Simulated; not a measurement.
# Angle-resolved view of monolayer T-PtS2, strain -2 %, part 2 of 2

How far below the vacuum do the levels of monolayer T-PtS2, strain -2 % lie, and where along the normal do they sit? Spin–orbit coupling is left out of the bands unless a step names it.

DFT, PBEsol, plane-wave PAW, scalar-relativistic; PAW set soft_1.

So far, gap on the k-mesh (eV): step 2 (relaxing the atoms) 2.09.

### 3. Layer-resolved bands, DOS and potential

The main run: bands along the zone's path, the projected DOS and the planar potential.

input.yaml reads:

```yaml
crystal:
  lattice:
    - [3.4723360002, 0.0, 0.0]
    - [-1.7361680001, 3.0071311866, 0.0]
    - [0.0, 0.0, 17.2876152]
  atoms:
    - { symbol: S, position: [0.3333333333, 0.6666666667, 0.5723930239] }
    - { symbol: Pt, position: [0.0, 0.0, 0.5] }
    - { symbol: S, position: [0.6666666667, 0.3333333333, 0.4276069761] }
kpoints:
  mp_grid: { grid: [12, 12, 1] }
scf:
  occupations: { method: fermi_dirac, width: 0.02 }
  n_extra_bands: 8
hamiltonian:
  xc: pbesol
  pseudopotentials: { kind: paw, paw: { folder: soft_1 }, xc_functional: pbe }
output:
  forces: true
  write_potential: true
  volumetric_format: []
  dos:
    projected: true
    de: 0.05
    e_range: [-30, 12]
    method: { smearing: { sigma: 0.12, scheme: gaussian } }
  eigenstates:
    kpoints:
      - [0.33333333, 0.33333333, 0.0]
      - [0.31666667, 0.31666667, 0.0]
      - [0.3, 0.3, 0.0]
      - [0.28333333, 0.28333333, 0.0]
      - [0.26666667, 0.26666667, 0.0]
      - [0.25, 0.25, 0.0]
      # [... 40 more points ...]
      - [0.36666667, 0.26666667, 0.0]
      - [0.35, 0.3, 0.0]
    e_range: [-8.0, 6.0]
    unfold:
      supercell_matrix: [[1, 0, 0], [0, 1, 0], [0, 0, 1]]
      layers:
        axis: 3
        edges: [0.196227, 0.398684, 0.465293, 0.534707, 0.601315, 0.803772]
```

Started as:

```
$ dft run input.yaml --threads 4 --pin off --max-ram 11264MiB --backend cpu --events-out ev --progress --plain --runs-dir out
```

Numbers of over 12 decimals in the logs are rounded to 6 here.

The program printed:

```text
[...]
Crystal: 3 atoms, lattice volume = 180.513 Å³
Basis set: ecut = 420 eV, 3519 PW (Γ), exchange–correlation on 48×48×240 points (8 copies of the dense FFT grid, shifted against one another)
Bands: 23, of which v1, the nominal top of the filled ones, is band 15 counted from 1 (14 counted from 0)
Symmetry: 12 space group operations
[...]
k-points: 19 of 144
[...]
SCF iter   1: F=—  HF=-14157.696409 eV  |F-HF|=—  |Δ(HF+E_count)|=         —  Δρ=5.60e-2  dr2=6.64e0  ethr=3.10e-3  ⟨swp⟩=10.2  Hψ=3164  notcnv=0
[...]
SCF iter   9: F=-14156.356671 eV  HF=-14156.356671 eV  |F-HF|=1.07e-8  |Δ(HF+E_count)|=   4.96e-8  Δρ=4.02e-6  dr2=2.15e-8  ethr=3.33e-10  ⟨swp⟩=22.4  Hψ=4197  notcnv=0
SCF 1 converged in 9 iterations: F = -14156.356671 eV  dr2 = 2.15e-8
[...]
NSCF: frozen V_eff on 48 k-points
WARN: The output density's exchange-correlation potential varies sharply where the density is thin. Do not read a vacuum level from v_tot or v_xc, or from such a field of the output density. On a cell that repeats whose density bears no net charge and no dipole along the vacuum's axis use v_es (v_loc + v_h of the components); under efield.dipole_correction with no amplitude use v_es + v_field, which holds any externa [...]
SCF converged after 9 iterations
Free energy (F): -14156.356671 eV
[...]
Internal energy: -14156.356671 eV  (E = F + TS)
E sigma→0 (E₀):  -14156.356671 eV
Fermi energy:    -0.421067 eV
[...]
--- Forces (eV/Å), atoms counted from 1 ---
  atom   1  S      0.00000000    -0.00000000     0.04275565
  atom   2  Pt     0.00000000     0.00000000     0.00000000
  atom   3  S     -0.00000000     0.00000000    -0.04275565
  max |Σ_I F_I| component: 0.00e0 eV/Å
--- Band table (eV; the first three rows and the last of 19) ---
  k-point 0: bands = [... 11 lower, -2.2654, -2.1918, -1.5293, -1.5293, 2.0363, 2.0363, 4.1745, 4.3973, ... 4 higher]
  k-point 1: bands = [... 11 lower, -2.6213, -2.0449, -1.4808, -1.4078, 1.5606, 1.9058, 4.3720, 4.6523, ... 4 higher]
  k-point 2: bands = [... 11 lower, -3.1629, -1.7535, -1.4501, -1.3603, 0.7580, 1.6642, 4.8342, 5.0757, ... 4 higher]
  k-point 18: bands = [... 11 lower, -3.9309, -3.8575, -2.0424, -2.0424, 0.8562, 0.8562, 5.5669, 7.5795, ... 4 higher]
```

Wall time 3.7 s (4 threads of Arm Neoverse V1, shared host); peak memory 0.45 GiB.

This step gave:

| Property | Result |
| --- | --- |
| free energy | -14156.3567 eV |
| Fermi energy | -0.4211 eV |
| gap on the k-mesh | 1.858 eV |
| zero of energy | valence-band maximum |
| share of occupied states in no projected shell | 0.0105 of the occupied states in the window |
| ionisation potential, upper face | 6.333 eV |
| upper vacuum level less the lowest empty level (Kohn–Sham affinity) | 4.494 eV |
| ionisation potential, lower face | 6.333 eV |
| gap on the path | 1.839 eV |

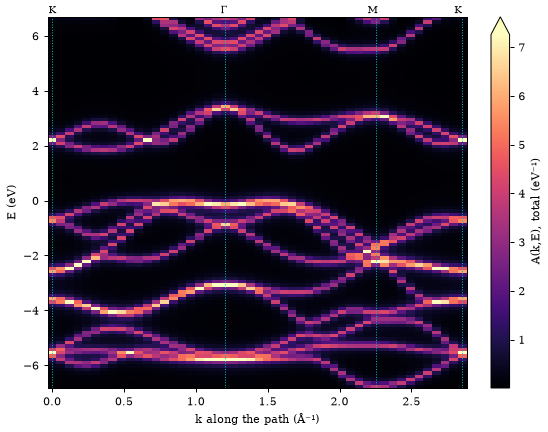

A(k,E), total over k along the path and E. Zero: valence-band maximum.

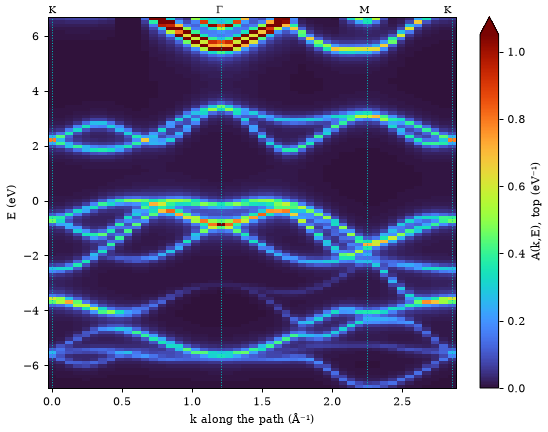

A(k,E), top over k along the path and E. Zero: valence-band maximum.

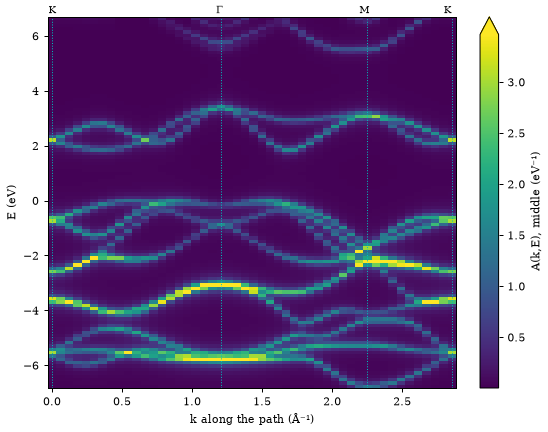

A(k,E), middle over k along the path and E. Zero: valence-band maximum.

Peaks of A(k,E) at the labelled points: for each region the eleven nearest the zero at most, each over 6 % of that point's highest, and the highest may be left out; weight and spread sum the levels within three half widths or 0.3 eV, so near peaks share levels. Peaks of the spectral function, the first 40 of 69 rows:

```csv
point,weight on,E (eV),A (1/eV),weight near the peak,rms spread of levels (eV)
K,total,-5.51,9.257,3,0.056
K,total,-3.63,7.946,2,0
K,total,-2.55,6.63,2,0.037
K,total,-0.69,7.986,2,0
K,total,2.21,7.961,2,0
K,top,-5.51,0.263,0.092,0.059
K,top,-3.63,0.82,0.208,0
K,top,-2.51,0.332,0.084,0.016
K,top,-0.69,0.678,0.17,0
K,top,2.21,0.788,0.198,0
K,middle,-5.51,3.357,0.989,0.049
K,middle,-3.63,4.405,1.112,0
K,middle,-2.57,2.786,0.728,0.022
K,middle,-0.69,4.421,1.108,0
K,middle,2.21,3.106,0.78,0
Γ,total,-5.79,8.621,3,0.086
Γ,total,-5.63,5.319,3,0.086
Γ,total,-3.07,7.969,2,0
Γ,total,-0.87,6.674,2,0.037
Γ,total,-0.17,7.99,2,0
Γ,total,3.39,7.973,2,0
Γ,total,5.53,4.511,2,0.111
Γ,total,5.75,4.541,2,0.111
Γ,total,6.35,4.316,1,0
Γ,top,-5.61,0.485,0.135,0.059
Γ,top,-0.85,1.122,0.331,0.036
Γ,top,-0.17,0.464,0.113,0
Γ,top,3.39,0.605,0.151,0
Γ,top,5.53,1.363,0.51,0.108
Γ,top,5.75,0.927,0.51,0.108
Γ,top,6.35,1.061,0.259,0
Γ,middle,-5.79,5.195,1.676,0.08
Γ,middle,-5.63,2.633,1.676,0.08
Γ,middle,-3.07,5.524,1.389,0
Γ,middle,-0.89,1.697,0.511,0.037
Γ,middle,-0.17,0.775,0.189,0
Γ,middle,3.39,2.375,0.597,0
Γ,middle,5.75,0.866,0.265,0.091
M,total,-6.75,4.004,1,0
M,total,-5.27,3.997,1,0
```

The DOS has structure finer than the step of the table below, so its rows give means over 1 eV, whole bins alone (the curve runs from -16.1 to 8.01 eV). Peaks (eV: height): total -12.2: 7.68, -5.4: 6.42, -2.1: 6.93, -0.1: 5.24; S 3p -5.4: 2.53, -0.5: 3.40, -0.1: 3.92, 2.9: 2.76; Pt 5d -5.4: 3.72, -3.9: 2.11, -2.1: 4.54, -0.5: 1.35; S 3s -12.2: 6.58; Pt 6s 5.7: 0.449, 6.3: 0.496, 6.8: 0.624, 7.3: 0.359.

* holds the states left over by the projection beside any projected weight of its own. Table of DOS by E, zero at the valence-band maximum; means over each step; values in states/eV/cell:

```csv
E (eV),total,S 3p,Pt 5d,S 3s,Pt 6s,Pt 6p*
-15,0.00165,6.5e-5,1.4e-5,8.8e-4,6.8e-4,0
-14,0.493,0.0252,0.00474,0.290,0.172,9.0e-4
-13,1.15,0.0515,0.105,0.832,0.159,0.00345
-12,2.35,0.0330,0.281,2.01,0.0154,0.00772
-11,0,0,0,0,0,0
-10,0,0,0,0,0,0
-9,0,0,0,0,0,0
-8,0,0,0,0,0,0
-7,0.238,0.121,0.0727,0.00597,0.0354,0.00295
-6,2.46,1.07,1.17,0.0580,0.125,0.0306
-5,3.07,1.33,1.48,0.133,0.0919,0.0378
-4,2.98,1.26,1.49,0.142,0.0395,0.0454
-3,1.32,0.378,0.878,0.0302,0.0129,0.0189
-2,3.11,1.08,1.76,0.114,0.110,0.0424
-1,2.56,1.65,0.802,0.0404,0.0159,0.0502
0,2.27,1.68,0.544,0.00458,0.00233,0.0385
1,1.2e-5,6.9e-6,0,0,0,0
2,1.70,0.998,0.546,0.0695,0.00196,0.0855
3,2.29,1.45,0.699,0.0716,0.00561,0.0718
4,0.00476,0.00338,0.00131,0,0,6.7e-5
5,0.0730,0.0152,0.00199,0.00296,0.0228,0.0301
6,1.53,0.197,0.0174,0.0390,0.284,0.994
7,2.65,0.213,0.0140,0.0463,0.326,2.05
```

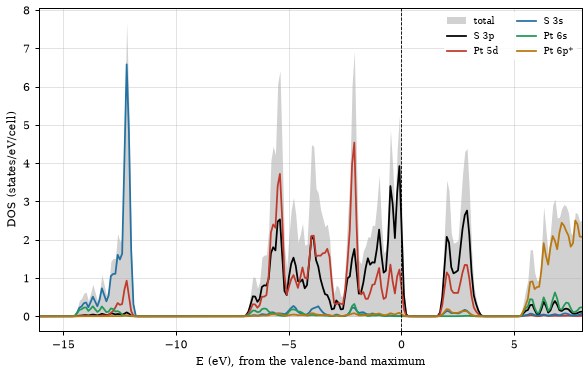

DOS, plotted against E.

Sums over each group's atoms; a table of it gives point samples, which can step over narrow peaks. Table of DOS of the group by E, zero at the valence-band maximum; values in states/eV:

```csv
E (eV),layer 2: Pt 5d,layer 1: S 3p,layer 3: S 3p,layer 1: S 3s,layer 3: S 3s,layer 2: Pt 6s
-15.0,0,0,0,0,0,0
-12.5,0.304,0.0240,0.0240,0.751,0.751,0.0898
-10.0,0,0,0,0,0,0
-7.5,0,0,0,0,0,0
-5.0,0.746,0.467,0.467,0.0736,0.0736,0.100
-2.5,0.858,0.308,0.308,0.00860,0.00860,0.0206
0.0,0.779,1.24,1.24,0.00122,0.00122,0.00101
2.5,0.701,0.690,0.690,0.0427,0.0427,0.00289
5.0,9.1e-6,3.4e-5,3.4e-5,5.8e-6,5.8e-6,1.0e-4
7.5,0.0129,0.0606,0.0606,0.0172,0.0172,0.213
```

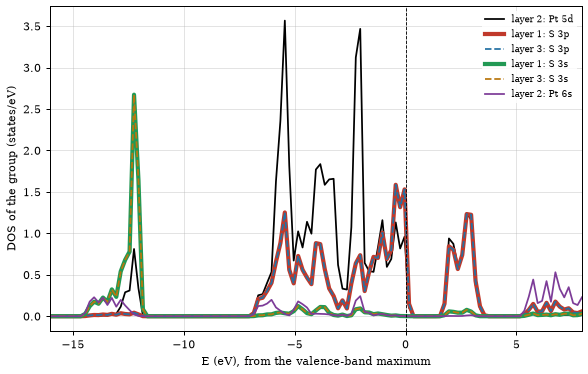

DOS of the group, plotted against E.

This run's widths, added to any smearing of the DOS itself: Gaussian 0.45 eV, Lorentzian 0.2 eV plus 0.03 an eV of depth. Table of intensity by binding energy, zero at the valence-band maximum; values in % of the maximum within 13 eV:

```csv
binding energy (eV),21.2 eV,150 eV,1486.7 eV,5414.7 eV
0,48.2,72.7,35.6,30.2
2,90.9,67.9,91.6,91.2
4,78.5,71.6,76.0,73.7
6,56.3,51.8,53.8,52.7
8,2.12,2.57,2.41,2.35
10,0.701,2.64,2.05,1.98
12,-,61.8,43.2,41.2
14,-,13.7,8.73,9.13
16,-,1.28,0.905,0.901
```

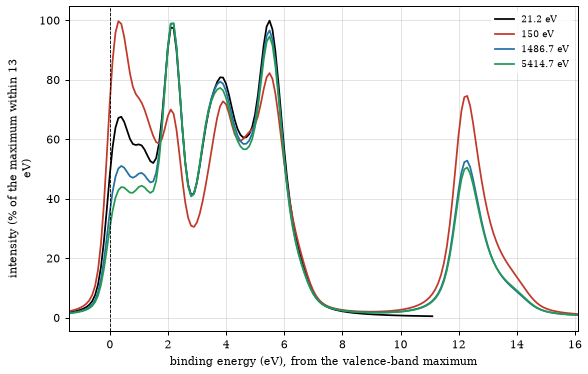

Intensity, plotted against binding energy.

Maxima picked by a test of local sharpness, so broad peaks and shoulders can be missing; peaks within 0.45 eV of a curve's cut are left out. Valence peaks, by row:

```csv
photon energy (eV),binding energy (eV),height (% of the maximum within 13 eV),main shell,its share (%)
21.2,5.467,100,Pt 5d,79.44
21.2,3.817,81.01,Pt 5d,78.33
21.2,2.117,98.49,Pt 5d,84.54
21.2,0.3675,67.75,Pt 5d,51.88
150,12.27,74.97,S 3s,92.85
150,5.467,82.28,S 3p,67.63
150,3.917,72.81,S 3p,67.26
150,2.117,70.14,S 3p,58.39
150,0.3175,100,S 3p,89.17
1487,12.27,53.04,S 3s,74.97
1487,5.467,96.74,Pt 5d,89.88
1487,3.817,79.39,Pt 5d,87.48
1487,2.167,100,Pt 5d,91.32
1487,1.067,48.73,Pt 5d,80.58
1487,0.4175,51.02,Pt 5d,75.78
5415,12.27,50.67,S 3s,72.45
5415,5.467,94.72,Pt 5d,94.98
5415,3.767,77.29,Pt 5d,93.13
5415,2.167,100,Pt 5d,94.47
5415,1.067,44.37,Pt 5d,91.54
5415,0.4175,44,Pt 5d,90.91
```

From the valence-band maximum. Planar mean, electrostatic potential against z:

```csv
z (Å),"planar mean, electrostatic potential (eV)"
0,6.33
2,6.33
4,6.33
6,5.74
8,-9.68
10,-6.13
12,6.27
14,6.33
16,6.33
```

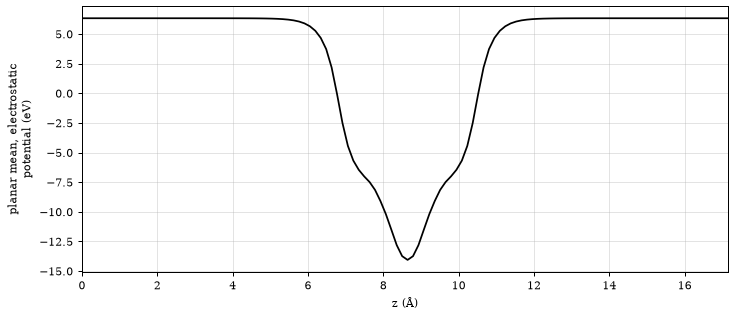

Planar mean, electrostatic potential against z.

The intensity has structure finer than the step of the table below, so its rows give means over 2 eV, whole bins alone (the curve runs from -16.1 to 1.41 eV). Peaks (eV: height): S K-beta -5.5: 66.5, -0.4: 99.8; S K-beta, E along x -5.5: 78.0, -0.3: 80.0; S K-beta, E along y -5.5: 78.0, -0.3: 80.0; S K-beta, E along z -4.0: 66.6, -0.5: 146; S L2,3 -12.2: 99.4.

Shapes are the site's partial DOS without matrix elements, which overweights lines from ligand s bands. Table of intensity by emission energy less the core level's binding energy, zero at the valence-band maximum; means over each step; values in % of the unpolarised maximum:

```csv
emission energy less the core level's binding energy (eV),S K-beta,"S K-beta, E along x","S K-beta, E along y","S K-beta, E along z","S L2,3",Pt L-beta5
-14,1.62,1.15,1.15,2.54,14.2,13.5
-12,2.07,1.61,1.61,3.01,47.3,19.3
-10,1.59,1.68,1.68,1.42,1.98,26.6
-8,5.11,6.01,6.01,3.31,0.566,44.9
-6,44.9,53.3,53.3,28.0,2.56,77.5
-4,53.1,53.5,53.5,52.2,5.21,98.1
-2,54.5,49.8,49.8,63.9,3.29,90.5
0,61.1,49.2,49.2,85.0,0.507,61.3
```

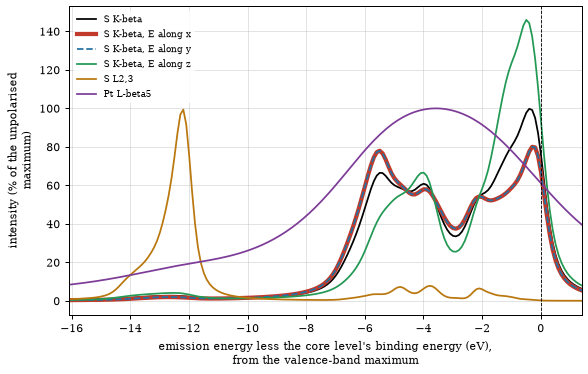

Intensity, plotted against emission energy less the core level's binding energy.

The spectra weight each projected shell by its atomic cross section (Dirac–Hartree–Slater) and angular factor, for unpolarised light with the analyser at 60° from the beam. Broadening, on top of any smearing of the DOS itself: a Gaussian of 0.45 eV and a Lorentzian of 0.2 eV plus 0.03 times the binding energy (full widths), Fermi edge at 77 K. Each atom is damped by exp[−depth/(λ cos θ)], θ = 45° from the normal, λ from the universal curve. Curves are cut 10 eV under the photon energy, above any shell that the free atom's threshold puts out of reach, or at the lower edge of the window: 11.1 eV at 21.2 eV, 16.1 eV at 150 eV, 16.1 eV at 1486.7 eV and 16.1 eV at 5414.7 eV. A star in tables and legends marks shells that hold the states left over by the projection (1.1 % of the filled ones), a stand-in for orbitals that the files don't project on. Dipole terms alone, which is rough above 3 keV; no background, satellites or final-state effects.

Share of each shell in the spectrum's area (%), by photon energy:

```csv
shell,21.2 eV,150 eV,1486.7 eV,5414.7 eV
S 3s,0.0,23.4,14.9,14.2
S 3p,26.1,57.9,8.7,2.5
Pt 6s,0.1,0.4,0.8,2.0
Pt 5d,73.7,18.2,75.5,81.0
```

Regions along c: top from 10.4 to 13.9 Å, middle from 8.0 to 9.2 Å.

States with weight above 0.08 nearest the zero at K of the zone, within the window kept, -6.7 to 6.9 eV (levels that the program groups as degenerate share a row):

```csv
E (eV),"weight, total","weight, top","weight, middle"
-5.62,1.00,0.04,0.22
-5.50,2.00,0.05,0.77
-3.62,2.00,0.21,1.11
-2.58,1.00,0.00,0.66
-2.50,1.00,0.08,0.07
-0.69,2.00,0.17,1.11
2.21,2.00,0.20,0.78
6.92,1.00,0.18,0.20
```

States with weight above 0.08 nearest the zero at Γ of the zone, within the window kept, -6.7 to 6.9 eV (levels that the program groups as degenerate share a row):

```csv
E (eV),"weight, total","weight, top","weight, middle"
-5.79,2.00,0.02,1.23
-5.61,1.00,0.12,0.44
-3.07,2.00,0.01,1.39
-0.91,1.00,0.12,0.27
-0.84,1.00,0.21,0.24
-0.18,2.00,0.11,0.19
3.39,2.00,0.15,0.60
5.53,1.00,0.32,0.06
5.75,1.00,0.19,0.21
6.34,1.00,0.26,0.06
```

States with weight above 0.08 nearest the zero at M of the zone, within the window kept, -6.7 to 6.9 eV (levels that the program groups as degenerate share a row):

```csv
E (eV),"weight, total","weight, top","weight, middle"
-5.26,1.00,0.01,0.47
-4.36,1.00,0.07,0.45
-4.08,1.00,0.09,0.17
-2.22,1.00,0.06,0.54
-2.22,1.00,0.00,0.88
-1.97,1.00,0.04,0.19
-1.72,1.00,0.05,0.65
-1.57,1.00,0.18,0.22
3.07,1.00,0.10,0.45
3.14,1.00,0.08,0.29
```

The largest force component on a free atom is 0.043 eV/Å, a little over the usual target of 0.03 eV/Å.

### 4. Results

```yaml
ionisation_potential: 6.33 eV
electron_affinity_kohn_sham: 4.49 eV
```

In words: The valence top of monolayer T-PtS2, strain -2 % lies 6.33 eV below the vacuum and the lowest empty level 4.49 eV. The gap on the path is indirect, between two points on the line from Γ to M. At 21.2 eV the valence spectrum has its highest listed peaks within 10.7 eV at 0.4 eV (Pt 5d), 2.1 eV (Pt 5d), 3.8 eV (Pt 5d) and 5.5 eV (Pt 5d). At 1486.7 eV the valence spectrum has its highest listed peaks within 13 eV at 0.4 eV (Pt 5d), 2.2 eV (Pt 5d), 3.8 eV (Pt 5d), 5.5 eV (Pt 5d) and 12.3 eV (S 3s). The shell named is the one with most of the intensity, cross sections included, not always the one with most states there. The strain counts from the parent's lattice, not from this functional's own. Where the k-mesh misses a band edge that the path finds, ionisation potential and affinity are moved to the path's edges (step: bands). Spin–orbit coupling is left out, which matters for the heavy atoms here. The affinity uses the Kohn–Sham gap, which is too small, so the true affinity is lower and the true ionisation potential usually higher.

[Logs are printed without paths, hosts, clocks, repeated set-up lines and the standing remarks that a program may print on its own settings, such as how far it seeks lower states.]

[Hosts, paths, dates, database ids (printed as entryN), source tags and the programs' standing remarks are cut or masked in the printed files.]

[Maps of the electrostatic potential energy from the program leave out the sawtooth potential of an applied field or a dipole correction, so their vacuum need not be flat; work functions include it.]
